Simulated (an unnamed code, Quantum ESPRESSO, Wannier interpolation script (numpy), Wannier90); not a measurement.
## CoH: anisotropy of the anomalous Hall effect

Aim: see how the Hall vector of CoH follows the direction of the moments.

Main program and level: unnamed code; PBEsol, plane waves, spinors with spin–orbit coupling; Wannier interpolation.

### 1. The structure

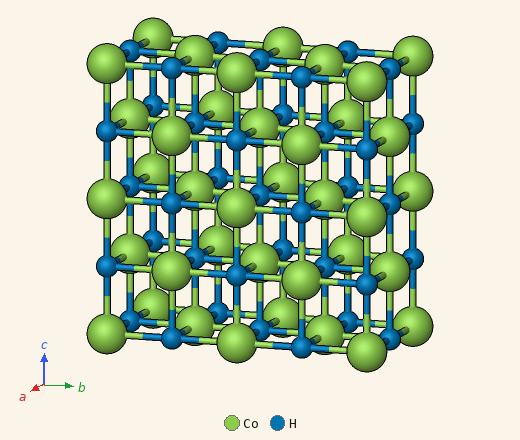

Start, viewed slightly off an axis; cobalt green, hydrogen blue. 1×2×2 cells are drawn. This picture shows the conventional cell, with its axes. Some periodic images of atoms are drawn too.

The cell is taken from the Materials Project. The cell comes from a database of computed structures and need not be a phase that has been made.

### 2. The state with spin–orbit coupling, the unnamed code

Without spin–orbit coupling the anomalous Hall conductivity of a collinear magnet vanishes, so the run uses two-component states. It also sets the energy scale for the windows of the Wannier step. With the coupling on, the direction of the moments lowers the symmetry and decides which components may be finite. A path through the zone is solved too, as a test for the model.

Starting order: parallel moments, majority spin along (0.00, 0.00, 1.00).

input.yaml reads:

```yaml
crystal:
  lattice:
    - [0.0, 1.84296171, 1.84296171]
    - [1.84296171, 0.0, 1.84296171]
    - [1.84296171, 1.84296171, 0.0]
  atoms:
    - { symbol: Co, position: [0.0, 0.0, 0.0], spin: 2.0, spin_axis: [0.0, 0.0, 1.0] }
    - { symbol: H, position: [0.5, 0.5, 0.5] }
kpoints:
  mp_grid: { grid: [10, 10, 10] }
  band_path:
    path:
      - [0.0, 0.0, 0.0]
      - [0.5, 0.0, 0.5]
      - [0.625, 0.25, 0.625]
      - [0.375, 0.375, 0.75]
      - [0.0, 0.0, 0.0]
      - [0.5, 0.5, 0.5]
    npoints: 15
scf:
  occupations: { method: fermi_dirac, width: 0.05 }
  n_extra_bands: 12
  max_iter: 120
hamiltonian:
  xc: pbesol
  pseudopotentials: { kind: nc_fr }
magnetization:
  noncollinear: true
  spin_orbit: true
basis:
  ecutwfc: 1040.0
output:
  write_bands: true
  eigenvalues: true
checkpoint:
  write: ck
```

Command:

```console
$ dft run input.yaml --threads 2 --pin off --max-ram 6144MiB --backend cpu --events-out ev --progress --plain --runs-dir out
```

Numbers of over 12 decimals in the logs are rounded to 6 here.

What it wrote:

```text
Warning: basis.ecutwfc = 1040 eV is below the records' recommended 1306.14654 eV, and the density's cutoff is lower with it unless basis.ecutrho_ratio is high enough to keep the records' density cutoff: compare with a run at a higher cutoff
scf.n_extra_bands = 12 over 18 filled bands (N_el = 18.0): the run solves 30 bands
Engine: dft, x86_64-unknown-linux-gnu
Pseudopotentials: kind: nc_fr
[...]
k-point 0: bands = [... 14 lower, 16.4122, 16.6490, 16.6537, 16.6980, 17.6188, 17.6219, 32.9756, 33.0004, ... 8 higher]
  k-point 1: bands = [... 14 lower, 16.3713, 16.5318, 16.7204, 16.7672, 17.5631, 17.5775, 31.3227, 31.3246, ... 8 higher]
  k-point 2: bands = [... 14 lower, 16.3738, 16.3919, 16.7647, 16.8362, 17.5921, 17.6355, 28.1752, 28.2994, ... 8 higher]
  k-point 101: bands = [... 14 lower, 17.3661, 18.3676, 18.3776, 18.3917, 18.7821, 18.8728, 21.9149, 22.8161, ... 8 higher]
[key lines of the parts left out:]
SCF converged after 14 iterations
Magnetization: |M| = 1.2087 μB,  M = (-0.0000, +0.0000, +1.2087) μB
Free energy (F): -4173.732064 eV
Fermi energy:    18.056955 eV
```

It took 15 s on 2 threads of Intel Xeon 6975P-C (Granite Rapids), shared host; peak memory 0.5 GiB.

Numbers from this step:

```
Fermi energy  : 18.06 eV
magnetization : 1.209 μB
```

The run ends ferromagnetic, in the typed pattern.

The cutoff lies under the one recommended for these potentials, to save time; total energies need not be converged at it.

### 3. Overlaps and projections

Hall sums need up to millions of k-points, far too many to solve directly. Wannier functions carry the Hamiltonian from a coarse mesh to any point. States in the frozen window are kept exactly on the mesh, and the wide outer window gives the s and p orbitals states to project on.

Trial orbitals: Co 4s, Co 4p, Co 3d and H 1s (20 spinor functions). The windows are counted from the Fermi energy of the run before: outer to 48.0 eV above it, frozen to 3.0 eV.

input.yaml, the sections that differ from step 2:

```yaml
kpoints:
  mp_grid: { grid: [10, 10, 10] }
checkpoint:
  read: ck
  post_process_only: true
output:
  wannier:
    kmesh: [6, 6, 6]
    projections:
      - { species: Co, l: s, shell: 4 }
      - { species: Co, l: p, shell: 4 }
      - { species: Co, l: d, shell: 3 }
      - { species: H, l: s, shell: 1 }
    seedname: w
    disentanglement: { window: [5.34, 66.06], frozen_window: [5.34, 21.06] }
# crystal, scf, hamiltonian, magnetization, basis: as in step 2
```

What it wrote:

```text
[...]
Co: the file doesn't list 4p, so it is added from the neutral free atom
[...]
Crystal: 2 atoms, lattice volume = 12.519 Å³
Basis set: ecut = 1040 eV, 941 PW (Γ)
Bands: 30, of which v1, the nominal top of the filled ones, is band 18 counted from 1 (17 counted from 0)
Symmetry: 8 space group operations + 8 with time reversal
[...]
k-points: 102 of 1000 (time reversal used)
[...]
--- Band table (eV; the first three rows and the last of 102) ---
  k-point 0: bands = [... 14 lower, 16.4122, 16.6490, 16.6537, 16.6980, 17.6188, 17.6219, 32.9756, 33.0004, ... 8 higher]
  k-point 1: bands = [... 14 lower, 16.3713, 16.5318, 16.7204, 16.7672, 17.5631, 17.5775, 31.3227, 31.3246, ... 8 higher]
  k-point 2: bands = [... 14 lower, 16.3738, 16.3919, 16.7647, 16.8362, 17.5921, 17.6355, 28.1752, 28.2994, ... 8 higher]
  k-point 101: bands = [... 14 lower, 17.3661, 18.3676, 18.3776, 18.3917, 18.7821, 18.8728, 21.9149, 22.8161, ... 8 higher]
[key lines of the parts left out:]
Magnetization: |M| = 1.2087 μB,  M = (+0.0000, -0.0000, +1.2087) μB
Free energy (F): -4173.732064 eV
Fermi energy:    18.056955 eV
```

Elapsed: 15 s, on 2 threads; peak memory 0.63 GiB; 26 s of CPU time.

The run warns that some states missed the solver's threshold; the test on the path below shows whether that reached the model.

The run wrote the overlaps, projections and energies for the next step.

### 4. Berry-phase sums

Now the model is summed over the zone. Several meshes show the convergence; the finer ones use the symmetry of the state to skip equivalent points.

A script picks the subspace from the projections, lowers the spread by a short descent, and takes spin and orbital operators from the orthonormalised projections. Pairs of states closer than 0.02 eV are damped in the spin and orbital sums (the key broadening serves the optics alone). Meshes are rounded to multiples of the Wannier mesh, and the results are averaged over the point group, which imposes its zeros and equalities. The tops of the windows are set anew from the energies on the Wannier mesh. The key l_leaves_out drops the listed p shells from the orbital operator. Vectors are given as (σ_yz, σ_zx, σ_xy). The axis is that of the majority spin, which the programs print as a positive magnetization (up less down electrons); the magnetic moment of electrons points against their spin, so papers that count along it give the other sign.

berry.in reads:

```
seed = w
model = projections
fermi_energy = 18.05696
temperature = 200
threads = 2
electrons = 10
moments = -0.000 -0.000 1.208  0.000 0.000 0.436
meshes = 30 30 30  66 66 66  96 96 96
reduce_mesh = true
outer_window = 5.34 54.54
frozen_window = 5.34 21.06
subspace_iterations = 15
spread_steps = 150
start = atomic
l_leaves_out = 2  # p shells of the metals
broadening = 0.05
plane = -0.5 -0.5 -0.0  1 0 0  0 1 0
plane_points = 61
node_window = 0.2
node_mesh = 14
tight_binding_limit = true
bands_file = bands.tsv
path = 0 0 0  0.5 0 0.5  0.625 0.25 0.625  0.375 0.375 0.75  0 0 0  0.5 0.5 0.5
check_window = 1.5
```

Command:

```console
$ python berry.py berry.in
```

What it wrote:

```text
Wannier interpolation of Berry-phase quantities

 bands 46, functions 20, k-points 216 (6 6 6), neighbours 8
 states in the outer window: 22 to 36; frozen: 10 to 12
 subspace: Omega_I = 12.3265 A^2 after 15 iterations; least singular value of the projections 8.89e-02; spread descent 16 steps; share on the trial orbitals 0.9959
 total spread 19.3521 A^2
   n      centre (A)                     spread (A^2)
   1    0.0000    0.0000    0.0000     1.4050
   2    0.0000    0.0000    0.0000     1.4237
   3    0.0000    0.0000    0.0000     1.8160
   4    0.0000    0.0000    0.0000     1.8362
   5    0.0000    0.0000    0.0000     1.8160
   6    0.0000    0.0000    0.0000     1.8362
[...]
sums are averaged over 16 operations of the point group (8 with time reversal)
 Fermi level of the model for 10 electrons at 200 K: 18.0758 eV (+19 meV from the typed one)

 bands on the path within 1.5 eV of the Fermi level: miss against the run's own, r.m.s. 16.8 meV, largest 169 meV (696 levels)
 model ready after 11 s

 anomalous Hall conductivity at the Fermi level (S/cm)
   mesh            T = 0: yz          zx          xy    |  T: yz          zx          xy       seconds   points summed
   30   30   30          0.0         0.0      -330.3  |         0.0         0.0      -264.8      10.7     27000
   66   66   66          0.0         0.0      -223.3  |         0.0         0.0      -280.5      11.0     27216
   96   96   96          0.0         0.0      -278.4  |         0.0         0.0      -282.0      29.2     75384
 mesh 30 30 30: spin Hall z:xy x:yz y:zx     121.4     588.7     526.2; orbital    2744.6    2822.6    2811.9; Nernst   0.000   0.000  -0.955
 mesh 66 66 66: spin Hall z:xy x:yz y:zx     121.4     534.1     518.7; orbital    2746.8    2826.2    2817.9; Nernst   0.000   0.000  -0.689
 mesh 96 96 96: spin Hall z:xy x:yz y:zx     117.0     507.1     483.9; orbital    2745.4    2821.7    2813.3; Nernst   0.000   0.000  -0.411
 without the off-diagonal position elements, mesh 66 66 66, at T:         0.0         0.0      -279.7
 largest part removed by the averaging on the shifted mesh 30 30 30 (noise of model and mesh): ahc 18, shc 183, ohc 20

 at the Fermi level, T = 200 K: states below 10.000, density of states 1.232 /eV a cell
 anomalous Nernst conductivity yz zx xy (A/(m K)):     0.000     0.000    -0.411
 plasma energies xx yy zz (eV):    6.151    6.151    6.143
 spin moment of the model (muB):    0.000    0.000    1.193
 orbital moment about the atoms (muB):   0.0000   0.0000   0.0466
 spin Hall conductivity ((hbar/e) S/cm); rows current, columns field
   x         0.0        0.0        0.0
             0.0        0.0      507.1
             0.0     -483.9        0.0
   y         0.0        0.0     -507.1
             0.0        0.0        0.0
           483.9        0.0        0.0
   z         0.0      117.0        0.0
          -117.0        0.0        0.0
             0.0        0.0        0.0
 orbital (atom-centred) Hall conductivity ((hbar/e) S/cm); rows current, columns field
   x         0.0        0.0        0.0
             0.0        0.0     2821.7
             0.0    -2813.3        0.0
   y         0.0        0.0    -2821.7
             0.0        0.0        0.0
          2813.3        0.0        0.0
   z         0.0     2745.4        0.0
         -2745.4        0.0        0.0
             0.0        0.0        0.0
[...]
curvature map on 61 x 61 points: largest |Omega| x y z (A^2)      103.5      103.5      482.8

 touching points of neighbouring bands within 0.2 eV: 13 found (2 s; the search isn't exhaustive)
    k (fractional)              lower band  E-EF (eV)  Chern number
  -0.0745  -0.4146  -0.4892        9       0.058 line or unresolved
  -0.4146  -0.0745  -0.4892        9       0.058 line or unresolved
  -0.2103   0.0866   0.2970       10      -0.147 line or unresolved
   0.0866  -0.2103   0.2970       10      -0.147 line or unresolved
   0.2103  -0.4927   0.2970       10      -0.147 line or unresolved
  -0.4927   0.2103   0.2970       10      -0.147 line or unresolved
   0.3617   0.3617   0.0000       10       0.167       -1
  -0.3458  -0.3458   0.0000       11       0.138       -1
  -0.2103   0.4927  -0.2970       10      -0.147 line or unresolved
   0.4927  -0.2103  -0.2970       10      -0.147 line or unresolved
  -0.3617  -0.3617   0.0000       10       0.167       +1
   0.2103  -0.0866  -0.2970       10      -0.147 line or unresolved
  -0.0866   0.2103  -0.2970       10      -0.147 line or unresolved

 done after 73 s
```

It took 73 s on 2 threads; peak memory 0.33 GiB.

The model follows the run's bands within 1.5 eV of the Fermi energy to 17 meV r.m.s. and 169 meV at worst, inside the 50 and 400 meV that were set as limits.

On the meshes from coarse to fine the Hall conductivity along the spin axis at 200 K reads -265, -281 and -282 S/cm. The last step changes it by under 1 %, so at the Fermi energy the sum has settled for this model.

On the meshes from coarse to fine the spin Hall component z:xy at 200 K reads 121, 121 and 117 (hbar/e) S/cm. The last step changes it by about 4 %.

T = 200 K, mesh [96, 96, 96]. Anomalous Hall conductivity, xy against shift of the Fermi energy, zero at the neutral filling:

| shift of the Fermi energy (eV) | anomalous Hall conductivity, xy (S/cm) |
| --- | --- |
| -1.4 | -1215 |
| -1.2 | -771 |
| -1.0 | -2399 |
| -0.8 | -1312 |
| -0.6 | -634 |
| -0.4 | -557 |
| -0.2 | -375 |
| 0.0 | -282 |
| 0.2 | -130 |
| 0.4 | 815 |
| 0.6 | 627 |
| 0.8 | 474 |
| 1.0 | 228 |
| 1.2 | 138 |
| 1.4 | 94.3 |

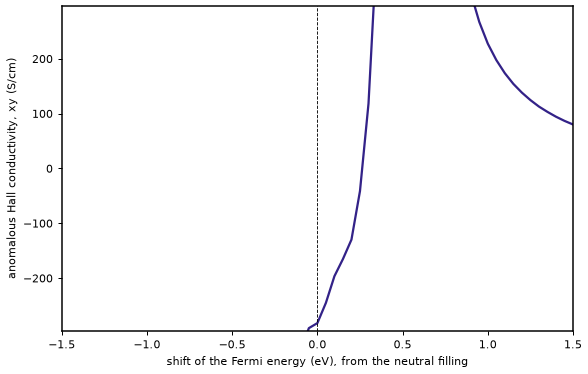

Anomalous Hall conductivity, xy, plotted against shift of the Fermi energy.

T = 200 K, mesh [96, 96, 96]. Spin Hall conductivity, z:xy against shift of the Fermi energy, zero at the neutral filling:

| shift of the Fermi energy (eV) | spin Hall conductivity, z:xy ((hbar/e) S/cm) |
| --- | --- |
| -1.4 | -672 |
| -1.2 | -239 |
| -1.0 | 886 |
| -0.8 | 406 |
| -0.6 | 73.4 |
| -0.4 | -6.8 |
| -0.2 | 39.7 |
| 0.0 | 117 |
| 0.2 | 265 |
| 0.4 | 847 |
| 0.6 | 524 |
| 0.8 | 341 |
| 1.0 | 168 |
| 1.2 | 112 |
| 1.4 | 83.7 |

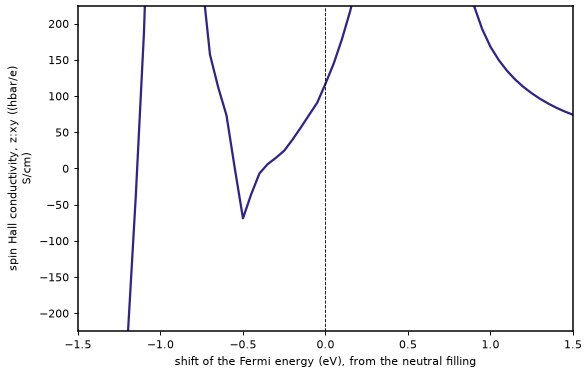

Spin Hall conductivity, z:xy against shift of the Fermi energy.

### 5. SCF on spinors, the unnamed code

The moments are set along another axis, and the chain is run anew.

Starting order: parallel moments, majority spin along (0.58, 0.58, 0.58).

input.yaml, the sections that differ from step 3:

```yaml
crystal:
  lattice:
    - [0.0, 1.84296171, 1.84296171]
    - [1.84296171, 0.0, 1.84296171]
    - [1.84296171, 1.84296171, 0.0]
  atoms:
    - { symbol: Co, position: [0.0, 0.0, 0.0], spin: 2.0, spin_axis: [0.57735027, 0.57735027, 0.57735027] }
    - { symbol: H, position: [0.5, 0.5, 0.5] }
kpoints:
  mp_grid: { grid: [10, 10, 10] }
  band_path:
    path:
      - [0.0, 0.0, 0.0]
      - [0.5, 0.0, 0.5]
      - [0.625, 0.25, 0.625]
      - [0.375, 0.375, 0.75]
      - [0.0, 0.0, 0.0]
      - [0.5, 0.5, 0.5]
    npoints: 15
output:
  write_bands: true
  eigenvalues: true
checkpoint:
  write: ck
# scf, hamiltonian, magnetization, basis: as in step 3
```

Command:

```console
$ dft run input.yaml --threads 2 --pin off --max-ram 6144MiB --backend cpu --events-out ev --progress --plain --runs-dir out
```

What it wrote:

```text
[...]
Crystal: 2 atoms, lattice volume = 12.519 Å³
Basis set: ecut = 1040 eV, 941 PW (Γ)
Bands: 30, of which v1, the nominal top of the filled ones, is band 18 counted from 1 (17 counted from 0)
Symmetry: 6 space group operations + 6 with time reversal
[...]
k-points: 116 of 1000 (time reversal used)
[...]
k-point 0: bands = [... 14 lower, 16.3980, 16.6406, 16.6753, 16.6862, 17.6203, 17.6204, 32.9756, 33.0004, ... 8 higher]
  k-point 1: bands = [... 14 lower, 16.3632, 16.5290, 16.7321, 16.7576, 17.5663, 17.5745, 31.3227, 31.3246, ... 8 higher]
  k-point 2: bands = [... 14 lower, 16.3746, 16.3907, 16.7792, 16.8207, 17.6018, 17.6268, 28.1752, 28.2994, ... 8 higher]
  k-point 115: bands = [... 14 lower, 16.2442, 16.3600, 17.0978, 17.1664, 18.5032, 18.5608, 21.9611, 22.8465, ... 8 higher]
[key lines of the parts left out:]
SCF converged after 14 iterations
Magnetization: |M| = 1.2087 μB,  M = (+0.6978, +0.6978, +0.6978) μB
Free energy (F): -4173.732063 eV
Fermi energy:    18.056959 eV
```

Wall time 15 s (2 threads); peak memory 0.51 GiB; 29 s of CPU time.

Read from the output:

```yaml
fermi_energy: 18.06 eV
magnetization: 1.209 μB
```

The run ends ferromagnetic, in the typed pattern.

### 6. Overlaps and projections

The Wannier step is made anew for this run.

Trial orbitals: Co 4s, Co 4p, Co 3d and H 1s (20 spinor functions). The windows are counted from the Fermi energy of the run before: outer to 48.0 eV above it, frozen to 3.0 eV.

input.yaml, the sections that differ from step 5:

```yaml
kpoints:
  mp_grid: { grid: [10, 10, 10] }
checkpoint:
  read: ck
  post_process_only: true
output:
  wannier:
    kmesh: [6, 6, 6]
    projections:
      - { species: Co, l: s, shell: 4 }
      - { species: Co, l: p, shell: 4 }
      - { species: Co, l: d, shell: 3 }
      - { species: H, l: s, shell: 1 }
    seedname: w
    disentanglement:
      window: [5.34, 66.06]
      frozen_window: [5.34, 21.06]
      conv_tol: 1.0e-07
      mix: 1.0
    minimise: true
    conv_tol: 1.0e-05
    max_iter: 1500
    write_tb: true
    ahc: { kmesh: [24, 24, 24], sigma_tolerance_s_per_cm: 10.0 }
# crystal, scf, hamiltonian, magnetization, basis: as in step 5
```

What it wrote:

```text
[...]
Co: the file doesn't list 4p, so it is added from the neutral free atom
[...]
Crystal: 2 atoms, lattice volume = 12.519 Å³
Basis set: ecut = 1040 eV, 941 PW (Γ)
Bands: 30, of which v1, the nominal top of the filled ones, is band 18 counted from 1 (17 counted from 0)
Symmetry: 6 space group operations + 6 with time reversal
[...]
k-points: 116 of 1000 (time reversal used)
[...]
WARN: <dir> 1200 periodic images of 1182 elements of H(R) lie 4.88e-4 to 1.95e-3 Å beyond their element's nearest image, near the 9.77e-4 Å window within which an element is shared among its images; whether they share it moves the interpolated H(k) by 1.5e-2 eV (Frobenius norm, root mean square over the Brillouin zone); at the model's own mesh points H(k) does not change
[key lines of the parts left out:]
Magnetization: |M| = 1.2087 μB,  M = (+0.6978, +0.6978, +0.6978) μB
Free energy (F): -4173.732063 eV
Fermi energy:    18.056959 eV
```

The job ended after 45 s (2 threads; peak memory 0.64 GiB; 86 s of CPU time).

Numbers from this step:

| Property | Result |
| --- | --- |
| gauge-invariant spread | 10.37 Å² |
| total spread | 13.19 Å² |
| line searches of the spread | 83 |
| subspace iterations | 39 |
| mean miss of frozen states between mesh points | 0.004419 eV |

The run warns that some states missed the solver's threshold; the test on the path below shows whether that reached the model.

[end of part 1 of 2]

[Logs and program files are shortened in this print: banners, set-up blocks, solver, clock and traceback lines can be left out without a mark of their own.]

[Logs are printed without paths, hosts, clocks, repeated set-up lines and the standing remarks that a program may print on its own settings, such as how far it seeks lower states.]

[Hosts, paths, dates, database ids (printed as entryN), source tags and the programs' standing remarks are cut or masked in the printed files.]

[Where a cell is said to come from a database of computed structures, the database is the Materials Project.]

[Lattice constants of own cells that a recipe calls measured were typed without a cited source.]

[This study's Quantum ESPRESSO runs used version 7.5.]
